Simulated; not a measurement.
# Zone-centre vibrations of Cd₂SeS

Cd₂SeS (space group P3m1, No. 156); a = 4.165 Å and c = 6.810 Å. The modes were computed with PBEsol+D3(BJ) by linear response (a plane-wave cutoff of 420 eV and 9 × 9 × 4 k-points), at the computed lattice constants. Each line is drawn with a width of 6 cm⁻¹, chosen for the plot; the lines are those of transverse modes, and the longitudinal ones of polar modes lie higher.

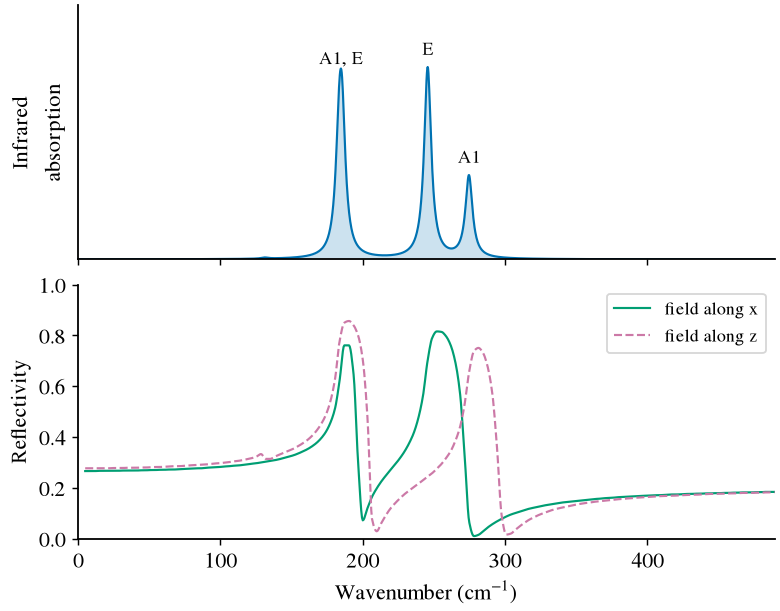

The primitive cell has four atoms, so there are 9 optical modes at the zone centre; they fall on six frequencies. In the infrared spectrum the E mode at 245.7 cm⁻¹ is the strongest. With the field along x more than 80 % of the light is reflected from about 250 to 260 cm⁻¹: the reststrahlen band. The reflectivity treats each mode as an oscillator whose damping is assumed to be 2 % of its frequency.

The structure is taken as given: this run doesn't tell whether it is the form that the compound takes at room conditions.

Measured cost: 1.8 min on 2 threads of AMD EPYC 9R45 (Zen 5), shared host (DFPT phonons, PBEsol+D3(BJ), Cd2SeS, 4 atoms, k-mesh 9×9×4, cutoff 420 eV).
